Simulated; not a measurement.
Single-point calculation of Li$_{4}$Nb$_{4}$O$_{11}$ (charge +2)

System: Li$_{4}$Nb$_{4}$O$_{11}$ (defect cell, 19 atoms in the cell, total charge +2).
Method: DFT PBE, scalar-relativistic, plane waves, PAW, PAW set soft_1, no spin polarisation.

The structure derives from an entry of the Crystallography Open Database. Figures and captions count atoms from 1; the log counts them from 0 in places.

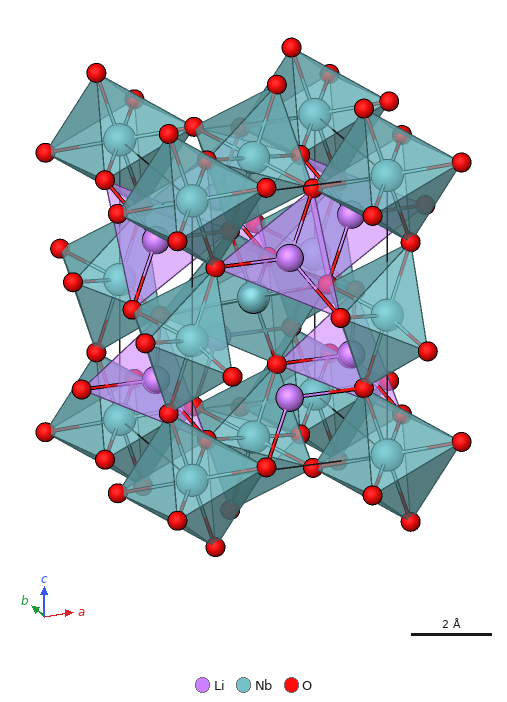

**Figure 1.** The input geometry (polyhedral view of the cell of the calculation, seen at an oblique angle; polyhedra are completed across the faces of the cell).

Input file
```yaml
crystal:
  lattice:
    - [5.2231019317, 0.0, 0.0]
    - [0.0, 3.0155593063, -4.5984613597]
    - [0.0, 6.0311186126, 4.5984613597]
  atoms:
    - { symbol: Li, position: [0.0, 0.5, 0.25] }
    - { symbol: Li, position: [0.5, 0.0, 0.75] }
    - { symbol: Li, position: [0.0, 0.5, 0.75] }
    - { symbol: Li, position: [0.5, 0.0, 0.25] }
    - { symbol: Nb, position: [0.5, 0.5, 0.5] }
    - { symbol: Nb, position: [0.0, 0.0, 0.0] }
    - { symbol: Nb, position: [0.0, 0.0, 0.5] }
    - { symbol: Nb, position: [0.5, 0.5, 0.0] }
    - { symbol: O, position: [0.8803293659, 0.0, 0.25] }
    - { symbol: O, position: [0.3803293659, 0.5, 0.75] }
    - { symbol: O, position: [0.809835317, 0.690164683, 0.940164683] }
    - { symbol: O, position: [0.809835317, 0.309835317, 0.559835317] }
    - { symbol: O, position: [0.309835317, 0.809835317, 0.059835317] }
    - { symbol: O, position: [0.1196706341, 0.0, 0.75] }
    - { symbol: O, position: [0.6196706341, 0.5, 0.25] }
    - { symbol: O, position: [0.690164683, 0.809835317, 0.559835317] }
    - { symbol: O, position: [0.190164683, 0.309835317, 0.059835317] }
    - { symbol: O, position: [0.0771916319, 0.648828299, 0.440164683] }
    - { symbol: O, position: [0.690164683, 0.190164683, 0.940164683] }
total_charge: 2
basis:
  ecutwfc: 420
kpoints:
  mp_grid: { grid: [4, 4, 4] }
hamiltonian:
  xc: pbe
  pseudopotentials: { kind: paw, paw: { folder: soft_1 } }
scf:
  occupations: { method: gaussian, width: 0.05 }
output:
  forces: true
  stress: true
  eigenvalues: true
  write_density: true
  write_potential: true
  elf: true
  volumetric_format: npy
```

Command:
```bash
dft run input.yaml --threads 4 --pin off --max-ram 8192MiB --backend cpu --events-out ev --progress --plain --runs-dir out
```

The program's output
```
Engine: dft, x86_64-unknown-linux-gnu
Pseudopotentials: kind: paw
Pseudopotential: Li, paw, valence charge 3, recommended cutoff 420 eV (normal), [file]
Pseudopotential: Nb, paw, valence charge 13, recommended cutoff 420 eV (normal), [file]
Pseudopotential: O, paw, valence charge 6, recommended cutoff 420 eV (normal), [file]
Functional definition: PBE
  parameter kappa = 0.804
  parameter beta = 0.06672455060314922
  exchange = pbe_x(kappa = kappa, mu = beta*pi^2/3)
  correlation = pbe_c(beta = beta)
Crystal: 19 atoms, lattice volume = 217.285 Å³
Basis set: ecut = 420 eV, 4263 PW (Γ), exchange–correlation on 72×80×108 points (8 copies of the dense FFT grid, shifted against one another)
Bands: 83, of which v1, the nominal top of the filled ones, is band 64 counted from 1 (63 counted from 0)
Symmetry: 1 space group operations
Space group: P1 (ITA 1), of the structure as read, at distance tolerance 6.0e-5 Å
k-points: 36 of 64 (time reversal used)
Non-local potential: Li, projectors of the file, l = 0: 3, l = 1: 2, l = 2: 1
Non-local potential: Nb, projectors of the file, l = 0: 3, l = 1: 2, l = 2: 2, l = 3: 1
Non-local potential: O, projectors of the file, l = 0: 2, l = 1: 2, l = 2: 1
PAW form: soft (Blöchl's): semilocal exchange-correlation on the pseudo side does not see the compensation charge
PAW one-centre angular grid: Li, 110 points (default); XC on 96 Gauss nodes
PAW one-centre angular grid: Nb, 590 points (default); XC on 64 Gauss nodes
PAW one-centre angular grid: O, 110 points (default); XC on 64 Gauss nodes
Initial density: superposition of atomic densities (chi_scale 0.1, normalization cell, long waves kept (reshape's long-wave potential 0.24 eV rms))
Initial wavefunctions: pseudopotential atomic-orbital guess
Functional: x = pbe(κ = 0.804, μ = 0.2195149727645171), c = pbe(β = 0.06672455060314922)
SCF iter   1: F=—  HF=-25309.440266 eV  |F-HF|=—  |Δ(HF+E_count)|=         —  Δρ=1.12e-1  dr2=3.04e1  ethr=3.10e-3  ⟨swp⟩=5.9  Hψ=10928  notcnv=0  defer=38
preconditioner: auto → Resta (q_TF=auto, 2.498 Å⁻¹)  ε∞=5.3  [insulator: Δε(μ)=3.183 eV  Ē_g=11.443 eV  σ=0.050 eV  W_gap=1.00  n_scr=54 (ndim 8)  ℏωp=23.6 eV  f_vac=0.000  D(μ)=0.00/eV (n_scr^D=0)  ε∞_Penn≈5.3]
SCF iter   2: F=—  HF=-25304.564688 eV  |F-HF|=—  |Δ(HF+E_count)|=    4.88e0  Δρ=4.67e-2  dr2=6.02e0  ethr=3.10e-3  ⟨swp⟩=2.1  Hψ=5265  notcnv=0  defer=416
SCF iter   3: F=—  HF=-25303.635016 eV  |F-HF|=—  |Δ(HF+E_count)|=   9.30e-1  Δρ=1.16e-2  dr2=2.88e-1  ethr=3.10e-3  ⟨swp⟩=2.1  Hψ=4034  notcnv=0  defer=416
SCF iter   4: F=—  HF=-25303.625123 eV  |F-HF|=—  |Δ(HF+E_count)|=   9.89e-3  Δρ=2.15e-3  dr2=1.66e-2  ethr=2.25e-4  ⟨swp⟩=3.2  Hψ=5974  notcnv=0  defer=423
SCF iter   5: F=—  HF=-25303.629678 eV  |F-HF|=—  |Δ(HF+E_count)|=   4.55e-3  Δρ=7.90e-4  dr2=2.08e-3  ethr=1.29e-5  ⟨swp⟩=2.0  Hψ=4661  notcnv=0  defer=423
SCF iter   6: F=—  HF=-25303.630311 eV  |F-HF|=—  |Δ(HF+E_count)|=   6.33e-4  Δρ=2.04e-4  dr2=1.48e-4  ethr=1.63e-6  ⟨swp⟩=2.0  Hψ=3921  notcnv=0  defer=423
SCF iter   7: F=—  HF=-25303.630386 eV  |F-HF|=—  |Δ(HF+E_count)|=   7.54e-5  Δρ=6.44e-5  dr2=1.16e-5  ethr=1.15e-7  ⟨swp⟩=2.0  Hψ=4724  notcnv=0  defer=423
SCF iter   8: F=—  HF=-25303.630613 eV  |F-HF|=—  |Δ(HF+E_count)|=   2.26e-4  Δρ=1.98e-5  dr2=9.35e-7  ethr=9.09e-9  ⟨swp⟩=2.0  Hψ=4824  notcnv=0  defer=423
SCF iter   9: F=-25303.630613 eV  HF=-25303.630613 eV  |F-HF|=6.33e-10  |Δ(HF+E_count)|=   6.12e-7  Δρ=5.87e-6  dr2=7.27e-8  ethr=7.81e-11  ⟨swp⟩=15.8  Hψ=21610  notcnv=0
SCF 1 converged in 9 iterations: F = -25303.630613 eV  dr2 = 7.27e-8
  greatest PAW one-centre occupation: 1.000 electrons in one spin orbital (limit 2), on the Li atom at site 0 (counted from 0), in its partial waves of l = 0
```

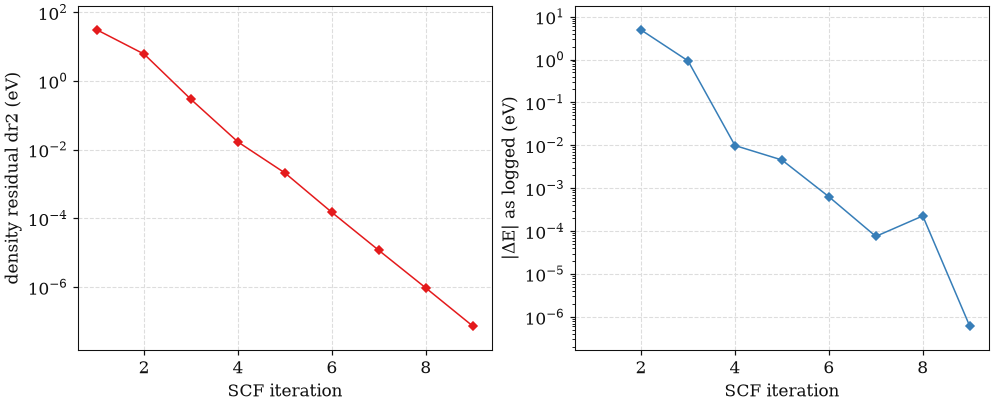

**Figure 2.** Convergence of the self-consistent field: density residual dr2 and size of the energy change against the SCF iteration. The residual falls at every step.

```
SCF converged after 9 iterations
Free energy (F): -25303.630613 eV
Harris-Foulkes:  -25303.630613 eV  (|F-HF|=6.33e-10)
Internal energy: -25303.630613 eV  (E = F + TS)
E sigma→0 (E₀):  -25303.630613 eV
Fermi energy:    7.652551 eV
--- Per-component energies (eV) ---
  E_band       = -1127.016856
  E_kinetic    = 3362.421723
  E_local      = -8487.110737  (includes V_loc(G=0)·N_el)
  E_nonlocal   = 847.629995
  E_hartree    = 2987.237732
  E_xc         = -1466.314797
  E_vxc        = -1826.589522  (∫ρ·V_xc dr)
  E_paw        = -14199.577760  (= ΣΔE_a)
  E_vpaw       = -997.854071  (= ΣTr[D̂ρ^β])
  E_aug_tail   = 0.009371  (compensation charges beyond the density's cutoff)
  E_ewald      = -8347.926141
  E_smearing   = -0.000000  (= −TS)
  E_closure    = -0.000000  (closes the sum)
  E_deformation_potential = 33.321082  (in the stress; not in F)
  Σ components = -25303.630613   (vs F -25303.630613, Δ=0.00e0)
--- Forces (eV/Å), atoms counted from 1 ---
  atom   1  Li    -0.71207682    -1.96389827    -0.72138718
  atom   2  Li     0.17856382     0.63153666     0.57170478
  atom   3  Li    -0.06892670     0.39925150     0.08759092
  atom   4  Li     0.60801515    -1.28051977    -0.41868305
  atom   5  Nb     2.67267687     3.12959573    -2.42880413
  atom   6  Nb    -0.23399161     0.00001315     0.10857954
  atom   7  Nb    -2.79436730    -1.77109714     3.50619941
  atom   8  Nb     0.18592785    -0.21083641    -0.14127057
  atom   9  O      0.71415980     1.77883613     0.38579329
  atom  10  O      0.01736967    -2.40263593    -1.24129049
  atom  11  O     -0.17203702     0.07301324    -0.06074924
  atom  12  O     -1.76316137    -0.73339637    -0.05287845
  atom  13  O      0.06531147     0.16887573     0.12580519
  atom  14  O      0.37174887    -1.82626745    -1.79317342
  atom  15  O     -1.28006330     1.71254241     1.95798572
  atom  16  O     -2.38353526    -0.33081573     0.26062341
  atom  17  O      0.19497972     0.12528588     0.24395484
  atom  18  O      4.39218927     2.36541763    -0.28352678
  atom  19  O      0.00726329     0.13502406    -0.10646250
  max |Σ_I F_I| component: 7.49e-5 eV/Å
--- Stress (GPa, compression-positive) ---
        1.802639      -0.046333      -1.327158
       -0.046329       2.991095       0.886224
       -1.327170       0.886210       1.174004
  P = ⅓ Tr σ = 1.9892 GPa (19.892 kbar)
--- Band table (eV; the first three rows and the last of 36) ---
  k-point 0: bands = ["-48.6520", "-48.3386", "-47.1531", "-47.1199", "-36.7288", "-35.5896", "-35.3720", "-34.8146", "-24.8628", "-24.6661", "-24.6086", "-24.5749", "-24.3710", "-24.3115", "-23.3826", "-23.3337", "-23.3073", "-23.2957", "-23.1453", "-23.1203", "-10.3826", "-9.9917", "-9.8967", "-9.6687", "-9.2080", "-8.9231", "-8.8024", "-8.7036", "-8.5277", "-7.8639", "-7.8329", "2.0307", "2.1219", "2.2283", "2.3955", "2.5485", "2.6130", "2.7915", "2.8924", "3.1969", "3.6742", "4.0687", "4.2561", "4.3472", "4.6333", "4.8903", "4.9796", "5.0962", "5.1893", "5.2574", "5.5782", "5.7204", "5.8528", "5.9931", "6.0496", "6.1638", "6.2702", "6.4440", "6.5825", "6.6474", "6.8411", "7.1825", "7.2058", "7.2999", "7.9356", "9.0049", "9.1906", "9.3413", "9.6953", "9.7494", "10.1158", "10.3966", "10.8973", "11.5183", "11.7942", "11.9833", "12.0600", "12.7806", "12.8449", "13.8135", "14.5522", "14.7149", "14.9679"]
  k-point 1: bands = ["-48.6520", "-48.3386", "-47.1532", "-47.1199", "-36.7288", "-35.5896", "-35.3720", "-34.8146", "-24.8628", "-24.6661", "-24.6082", "-24.5727", "-24.3710", "-24.3081", "-23.3865", "-23.3379", "-23.3075", "-23.2961", "-23.1453", "-23.1203", "-10.3664", "-9.9869", "-9.7745", "-9.5210", "-9.2203", "-8.9601", "-8.9240", "-8.7196", "-8.6981", "-7.8639", "-7.8337", "2.2326", "2.3184", "2.4141", "2.4600", "2.6505", "2.7287", "2.8947", "2.9513", "3.1987", "3.6791", "3.7716", "3.9837", "4.3371", "4.4027", "4.5673", "4.8955", "5.0876", "5.2401", "5.2945", "5.4732", "5.6315", "5.8172", "5.9581", "6.0627", "6.1449", "6.3591", "6.4058", "6.5186", "6.5631", "6.7838", "7.1926", "7.2424", "7.3069", "7.9379", "9.0177", "9.4195", "9.5778", "9.7737", "9.8750", "10.1328", "10.5231", "10.9083", "11.3676", "11.6893", "11.9775", "12.1561", "12.7333", "12.8574", "13.9692", "14.6923", "14.7205", "14.7892"]
  k-point 2: bands = ["-48.6520", "-48.3386", "-47.1532", "-47.1199", "-36.7288", "-35.5896", "-35.3720", "-34.8146", "-24.8628", "-24.6660", "-24.6078", "-24.5704", "-24.3710", "-24.3046", "-23.3904", "-23.3422", "-23.3076", "-23.2964", "-23.1453", "-23.1204", "-10.3537", "-9.9852", "-9.4963", "-9.3780", "-9.1721", "-9.1480", "-9.0728", "-8.9255", "-8.7045", "-7.8639", "-7.8345", "2.2371", "2.3960", "2.5759", "2.6758", "3.0526", "3.0964", "3.1401", "3.2107", "3.3229", "3.4134", "3.5187", "3.6455", "3.7997", "3.9730", "4.5054", "4.7499", "4.9675", "5.1738", "5.3427", "5.5156", "5.5578", "5.8056", "5.9649", "5.9691", "6.0698", "6.2902", "6.4823", "6.5675", "6.6235", "6.7378", "7.1933", "7.2525", "7.3387", "7.9323", "9.0199", "9.5598", "9.8062", "10.0377", "10.0844", "10.1187", "10.7343", "10.8274", "11.0062", "11.5180", "11.9697", "12.2476", "12.6915", "12.8732", "14.2478", "14.6901", "14.7530", "15.0924"]
  k-point 35: bands = ["-48.6520", "-48.3387", "-47.1526", "-47.1204", "-36.7288", "-35.5896", "-35.3720", "-34.8146", "-24.8666", "-24.6643", "-24.6122", "-24.5715", "-24.3673", "-24.3048", "-23.3901", "-23.3438", "-23.3155", "-23.3044", "-23.1324", "-23.1201", "-10.1797", "-9.9382", "-9.3785", "-9.3265", "-9.2469", "-9.1866", "-8.9665", "-8.9410", "-8.8959", "-7.9720", "-7.9460", "2.1316", "2.4010", "2.7827", "2.7958", "2.9288", "3.0412", "3.2959", "3.4942", "3.5047", "3.5876", "3.6719", "3.7056", "3.8908", "4.1071", "4.8601", "4.8849", "4.9780", "5.0370", "5.2412", "5.3537", "5.5538", "5.6837", "5.7618", "5.8589", "5.9527", "6.0377", "6.1948", "6.2998", "6.5847", "6.6308", "6.6621", "6.7223", "6.7898", "8.1424", "9.1395", "9.6387", "9.8534", "9.9732", "10.2127", "10.7251", "10.7761", "10.8717", "11.5104", "11.5516", "12.1865", "12.3698", "12.3766", "13.1564", "13.8135", "14.7719", "15.0358", "15.1610"]
```

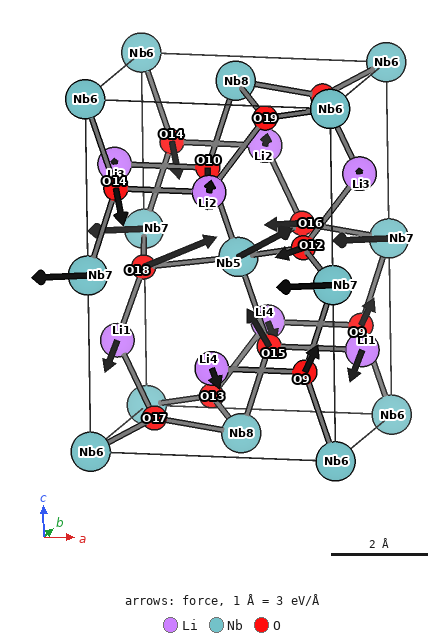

**Figure 3.** Forces on the atoms as black arrows (ball-and-stick view of the cell of the calculation, seen slightly off an axis; atoms are numbered from 1 in the order of the input); the smallest are left out. The largest act on O18 (5.00 eV/Å); Nb7 (4.82 eV/Å); Nb5 (4.78 eV/Å); O15 (2.90 eV/Å), among others. The geometry is not a stationary point of this energy.

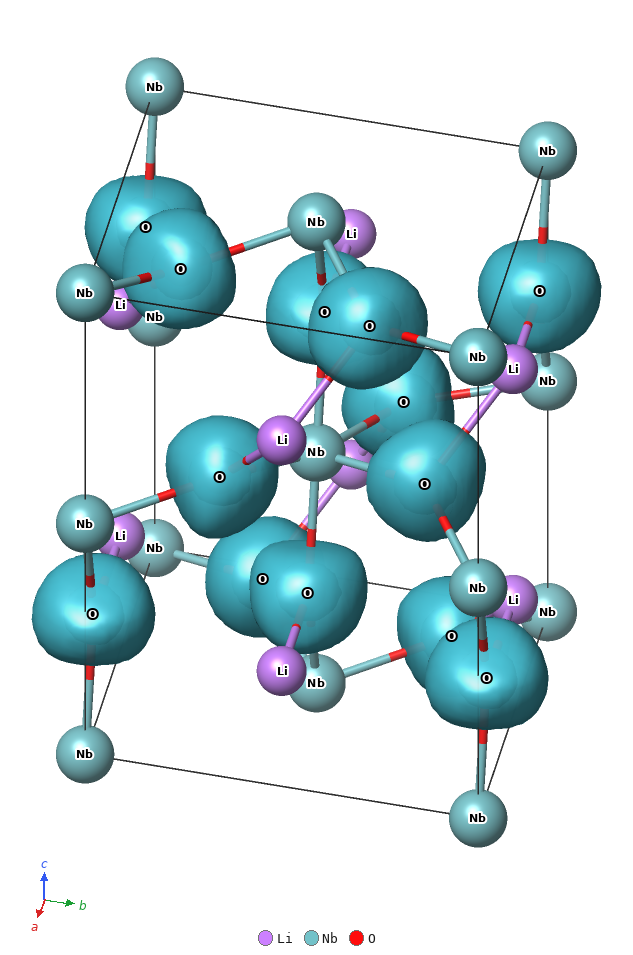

**Figure 4.** Isosurface of the electron localisation function at 0.75 (cyan), seen at an oblique angle. Core shells and regions of very low density are left out. Sticks mark near contacts. The outline is the calculation cell. Profiles from the grid: Li–O (1.66 Å): the ELF is about 0.65 at the midpoint. Nb–O (1.99 Å): the ELF peaks at about 0.80 in the valence shell of O, 0.6 Å from its nucleus, and drops to about 0.25 between the two atoms. The fields are those of the smooth PAW valence density.

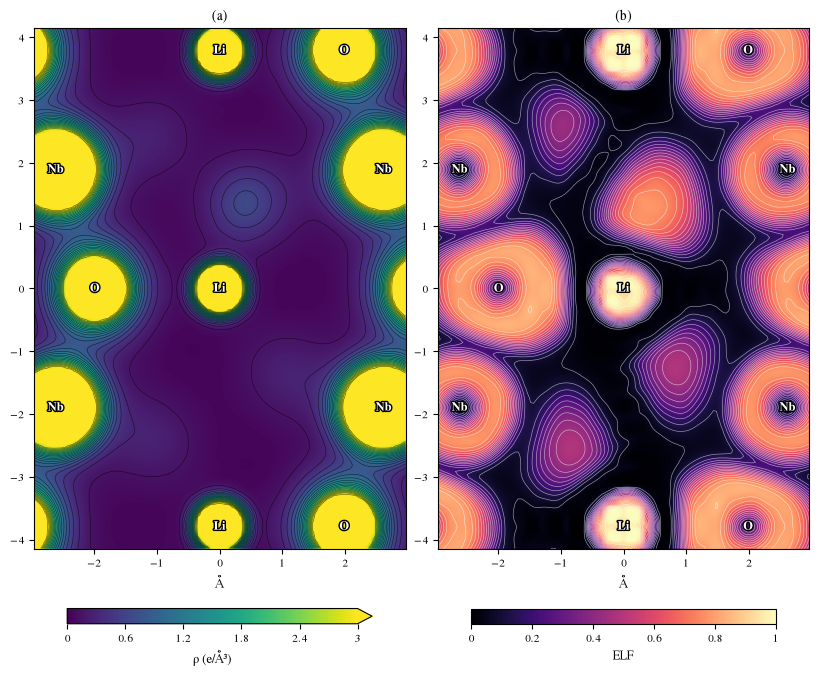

**Figure 5.** (a) valence charge density (pseudo); (b) electron localisation function on the (010) plane of the calculation cell. Atoms in the plane: Li, Nb and O. Nb–O (2.00 Å): ρ is about 0.88 e/Å³ halfway; the ELF peaks at about 0.80 in the valence shell of O, 0.6 Å from its nucleus, and drops to about 0.25 between the two atoms. Away from the nuclei the density in this plane falls to 0.03 e/Å³ at its lowest. The strong features right at Li and Nb lie inside the PAW spheres (semicore, d or f shells) and say nothing about bonding.

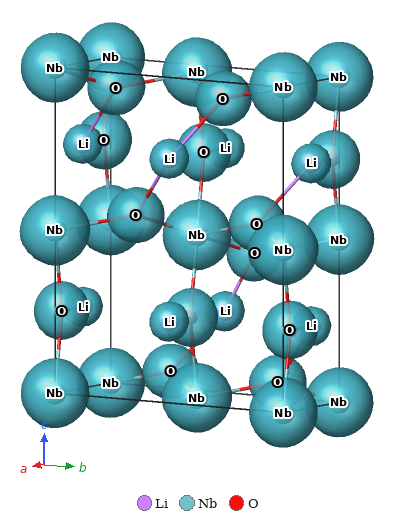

**Figure 6.** Isosurface of the valence electron density at 1.5 e/Å³ (cyan), seen at an oblique angle. Sticks mark near contacts. The outline is the calculation cell. At this value the density breaks into separate islands; it holds about 60 % of the electrons treated as valence (semicore included). It is pinched off along the Li–O (1.66 Å) and Nb–O (1.99 Å) contacts. On the grid the lowest density along these lines, outside the cores, is 0.56 e/Å³ (Li–O, 1.66 Å) and 0.87 e/Å³ (Nb–O, 1.99 Å).

Results in brief

```csv
quantity,value
outcome,converged
electrons treated,128
free energy,−25303.6306 eV
Fermi energy,7.653 eV
gap on the k-point mesh,0.56 eV
pressure,1.99 GPa
largest force (length of the vector),4.997 eV/Å
hardware,"4 threads of Intel Xeon (Sapphire Rapids), 32 GiB of memory available, shared host"
wall time,12 s (CPU time 45 s)
peak memory,0.98 GiB
```
